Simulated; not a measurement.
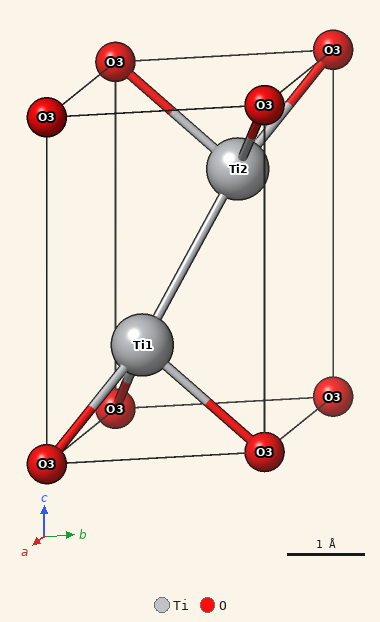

**Figure 1.** The structure (ball-and-stick view of the cell of the calculation, seen slightly off an axis; atoms are numbered from 1 in the order of the input).

# Single-point calculation of Ti2O

Ti2O (P-3m1, 3 atoms in the cell), computed with DFT PBE, scalar-relativistic, plane waves, PAW; levels and slopes on a dense k mesh at the converged density, no spin polarisation.

The structure derives from an entry of the Crystallography Open Database. Figures and captions count atoms from 1; the log counts them from 0 in places.

## Input
```yaml
crystal:
  lattice:
    - [2.9194, 0.0, 0.0]
    - [-1.4597, 2.52827456, 0.0]
    - [0.0, 0.0, 4.713]
  atoms:
    - { symbol: Ti, position: [0.66666667, 0.33333333, 0.27874] }
    - { symbol: Ti, position: [0.33333333, 0.66666667, 0.72126] }
    - { symbol: O, position: [0.0, 0.0, 0.0] }
basis:
  ecutwfc: 420
kpoints:
  mp_grid: { grid: [18, 18, 8] }
hamiltonian:
  xc: pbe
scf:
  occupations: { method: gaussian, width: 0.05 }
output:
  forces: true
  eigenvalues: true
  eigenstates:
    nscf_kmesh: { grid: [24, 24, 14] }
    top_band: c6
    de_dk: true
    localisation: true
  stress: true
checkpoint:
  write: ck
  compress: false
  write_wavefunctions: false
  write_every: 100000
```

Run on 1 thread of Arm Neoverse V1, 24 GiB of memory available, shared host.

Run as:
```bash
dft run input.yaml --threads 1 --pin off --max-ram 3072MiB --backend cpu --events-out ev --progress --plain --runs-dir out
```

## Log
```
Engine: dft, aarch64-unknown-linux-gnu
Pseudopotentials: kind: paw
Pseudopotential: Ti, paw, valence charge 12, recommended cutoff 420 eV (normal), Ti.paw
Pseudopotential: O, paw, valence charge 6, recommended cutoff 420 eV (normal), O.paw
Functional definition: PBE
  parameter kappa = 0.804
  parameter beta = 0.06672455060314922
  exchange = pbe_x(kappa = kappa, mu = beta*pi^2/3)
  correlation = pbe_c(beta = beta)
Crystal: 3 atoms, lattice volume = 34.787 Å³
Basis set: ecut = 420 eV, 687 PW (Γ), exchange–correlation on 40×40×64 points (8 copies of the dense FFT grid, shifted against one another)
Bands: 19, of which v1, the nominal top of the filled ones, is band 15 counted from 1 (14 counted from 0)
Symmetry: 12 space group operations
Space group: P-3m1 (ITA 164), of the structure as read, at distance tolerance 3.3e-5 Å
k-points: 266 of 2592
Non-local potential: Ti, projectors of the file, l = 0: 3, l = 1: 2, l = 2: 3, l = 3: 1
Non-local potential: O, projectors of the file, l = 0: 2, l = 1: 2, l = 2: 1
PAW form: soft (Blöchl's): semilocal exchange-correlation on the pseudo side does not see the compensation charge
PAW one-centre angular grid: Ti, 590 points (default); XC on 64 Gauss nodes
PAW one-centre angular grid: O, 110 points (default); XC on 64 Gauss nodes
Initial density: superposition of atomic densities (neutral atoms: chi_scale 0, normalization atom), corrected by the library's trained network
Initial wavefunctions: pseudopotential atomic-orbital guess
Functional: x = pbe(κ = 0.804, μ = 0.2195149727645171), c = pbe(β = 0.06672455060314922)
SCF iter   1: F=—  HF=-5569.577478 eV  |F-HF|=—  |Δ(HF+E_count)|=         —  Δρ=7.67e-3  dr2=2.41e-2  ethr=1.77e-3  ⟨swp⟩=4.2  Hψ=18913  notcnv=0
preconditioner: auto → none  [metal: Δε(μ)=0.007 eV  Ē_g=8.112 eV  σ=0.050 eV  W_gap=0.07  n_scr=8 (ndim 8)  ℏωp=23.6 eV  f_vac=0.000  D(μ)=0.78/eV (n_scr^D=2)  sad-step TF]
SCF iter   2: F=—  HF=-5569.575109 eV  |F-HF|=—  |Δ(HF+E_count)|=   2.37e-3  Δρ=4.68e-3  dr2=1.26e-2  ethr=8.02e-5  ⟨swp⟩=1.3  Hψ=7263  notcnv=0
SCF iter   3: F=—  HF=-5569.573169 eV  |F-HF|=—  |Δ(HF+E_count)|=   1.94e-3  Δρ=2.42e-3  dr2=3.31e-3  ethr=4.19e-5  ⟨swp⟩=2.0  Hψ=8758  notcnv=0  defer=4
SCF iter   4: F=—  HF=-5569.572390 eV  |F-HF|=—  |Δ(HF+E_count)|=   7.79e-4  Δρ=4.09e-4  dr2=8.91e-5  ethr=1.10e-5  ⟨swp⟩=2.0  Hψ=7451  notcnv=0  defer=3
SCF iter   5: F=—  HF=-5569.572409 eV  |F-HF|=—  |Δ(HF+E_count)|=   1.90e-5  Δρ=1.01e-4  dr2=1.90e-6  ethr=2.97e-7  ⟨swp⟩=2.0  Hψ=7644  notcnv=0  defer=8
SCF iter   6: F=—  HF=-5569.572411 eV  |F-HF|=—  |Δ(HF+E_count)|=   1.54e-6  Δρ=3.13e-5  dr2=2.02e-7  ethr=6.35e-9  ⟨swp⟩=2.7  Hψ=8308  notcnv=0  defer=8
SCF iter   7: F=—  HF=-5569.572411 eV  |F-HF|=—  |Δ(HF+E_count)|=   8.37e-9  Δρ=3.91e-6  dr2=1.91e-9  ethr=6.72e-10  ⟨swp⟩=2.0  Hψ=7912  notcnv=0  defer=8
SCF iter   8: F=—  HF=-5569.572411 eV  |F-HF|=—  |Δ(HF+E_count)|=   1.59e-9  Δρ=6.19e-7  dr2=6.55e-11  ethr=6.38e-12  ⟨swp⟩=2.1  Hψ=7065  notcnv=0  defer=8
SCF iter   9: F=-5569.572411 eV  HF=-5569.572411 eV  |F-HF|=1.82e-12  |Δ(HF+E_count)|=  3.82e-11  Δρ=9.95e-8  dr2=1.22e-12  ethr=1.00e-12  ⟨swp⟩=5.1  Hψ=19450  notcnv=0
the search or the solves at the SCF's close seem to have found levels that the self-consistency loop had missed (the run counts 1). By its estimate they hold under 1e-12 electrons; where the run keeps them, the occupations were computed again with them
SCF 1 converged in 9 iterations: F = -5569.572411 eV  dr2 = 1.22e-12
  greatest PAW one-centre occupation: 0.999 electrons in one spin orbital (limit 2), on the Ti atom at site 1 (counted from 0), in its partial waves of l = 0
```

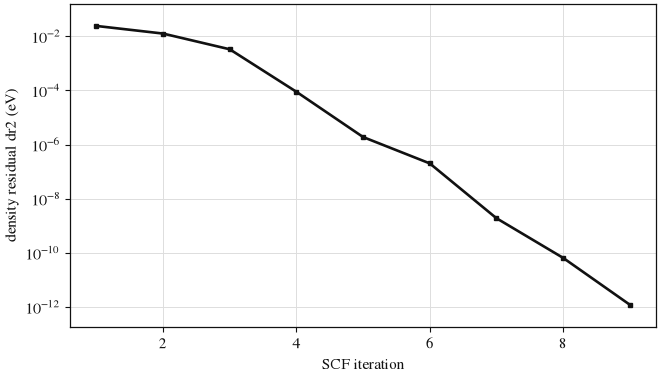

**Figure 2.** Convergence of the self-consistent field: density residual dr2 against the SCF iteration. The residual falls at every step.

```
NSCF: frozen V_eff on 776 k-points
SCF converged after 9 iterations
Free energy (F): -5569.572411 eV
Harris-Foulkes:  -5569.572411 eV  (|F-HF|=1.82e-12)
Internal energy: -5569.571434 eV  (E = F + TS)
E sigma→0 (E₀):  -5569.571922 eV
Entropy (-TS):   -0.000977 eV (-0.326 meV/atom)
Fermi energy:    16.168064 eV
--- Per-component energies (eV) ---
  E_band       = -235.559058
  E_kinetic    = 726.903365
  E_local      = -1666.235096  (includes V_loc(G=0)·N_el)
  E_nonlocal   = 63.103048
  E_hartree    = 680.206639
  E_xc         = -271.743547
  E_vxc        = -342.249082  (∫ρ·V_xc dr)
  E_paw        = -2253.453246  (= ΣΔE_a)
  E_vpaw       = -377.497195  (= ΣTr[D̂ρ^β])
  E_aug_tail   = 0.002643  (compensation charges beyond the density's cutoff)
  E_ewald      = -2848.355240
  E_smearing   = -0.000977  (= −TS)
  E_closure    = 0.000000  (closes the sum)
  Σ components = -5569.572411   (vs F -5569.572411, Δ=0.00e0)
--- Forces (eV/Å), atoms counted from 1 ---
  atom   1  Ti     0.00000000    -0.00000000    -1.10500707
  atom   2  Ti     0.00000000     0.00000000     1.10500707
  atom   3  O      0.00000000     0.00000000     0.00000000
  max |Σ_I F_I| component: 2.22e-16 eV/Å
--- Stress (GPa, compression-positive) ---
        9.973659      -0.000000      -0.000000
       -0.000000       9.973659      -0.000000
       -0.000000       0.000000      15.747401
  P = ⅓ Tr σ = 11.8982 GPa (118.982 kbar)
--- Band table (eV; the first three rows and the last of 266) ---
  k-point 0: bands = ["-40.9994", "-40.8173", "-17.7415", "-16.9630", "-16.9630", "-16.8510", "-16.8374", "-16.8374", "-4.9509", "8.5261", "10.3683", "10.3683", "12.4048", "15.6859", "16.5095", "16.5834", "16.5834", "17.0671", "17.0671"]
  k-point 1: bands = ["-40.9954", "-40.8215", "-17.7125", "-16.9612", "-16.9612", "-16.8841", "-16.8393", "-16.8393", "-4.9396", "8.4445", "10.3543", "10.3543", "12.5941", "15.5006", "16.5700", "16.5700", "16.7173", "17.0388", "17.0388"]
  k-point 2: bands = ["-40.9847", "-40.8325", "-17.6307", "-16.9758", "-16.9565", "-16.9565", "-16.8439", "-16.8439", "-4.9124", "8.2658", "10.3208", "10.3208", "13.0806", "15.1717", "16.4287", "16.4287", "17.0839", "17.2850", "17.2850"]
  k-point 265: bands = ["-40.8147", "-40.8147", "-17.4767", "-17.4767", "-17.3679", "-17.2572", "-16.9428", "-16.9428", "-4.3864", "8.5797", "8.5797", "9.2773", "14.4815", "15.2728", "15.2728", "17.5586", "17.5586", "17.8126", "18.9500"]
--- Fermi surface from the table of eigenstates, both spin states counted (twice the sheets' area in a run without spin) ---
  How far the three rows differ hints at the mesh's error and does not bound it.
  reading                E - E_F (eV)   area (Å⁻²)  resistivity times mean free path along x, y, z (Ω·m²), under one mean free path over the surface
  by tetrahedra                0.0016       15.230  2.3888e-15  2.3888e-15  1.5215e-15
  by the states' slopes       -0.0104       15.767  2.3055e-15  2.3055e-15  1.4711e-15
  on every second point        0.0246       13.967  2.5935e-15  2.5935e-15  1.6683e-15
```

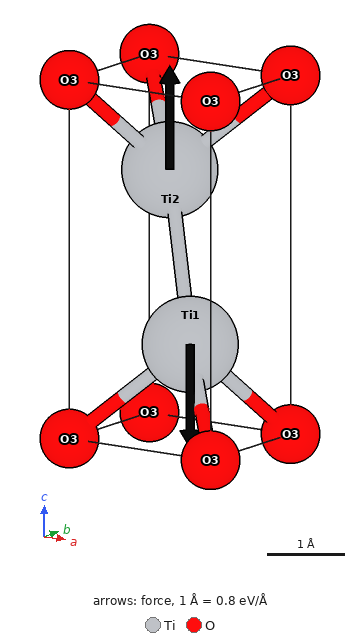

**Figure 3.** Forces on the atoms as black arrows (ball-and-stick view of the cell of the calculation, seen slightly off an axis; atoms are numbered from 1 in the order of the input). The largest act on Ti1, Ti2 (1.11 eV/Å). The geometry is not a stationary point of this energy.

## Results in brief

- outcome: converged
- space group (tolerance 0.01 Å): P-3m1 (164)
- electrons treated: 30
- free energy: −5569.5724 eV
- Fermi energy: 16.168 eV
- pressure: 11.90 GPa
- largest force (length of the vector): 1.105 eV/Å
- wall time: 34 s
- peak memory: 0.51 GiB

The cell is under a pressure of 11.9 GPa at this level, so it is not at its equilibrium volume.
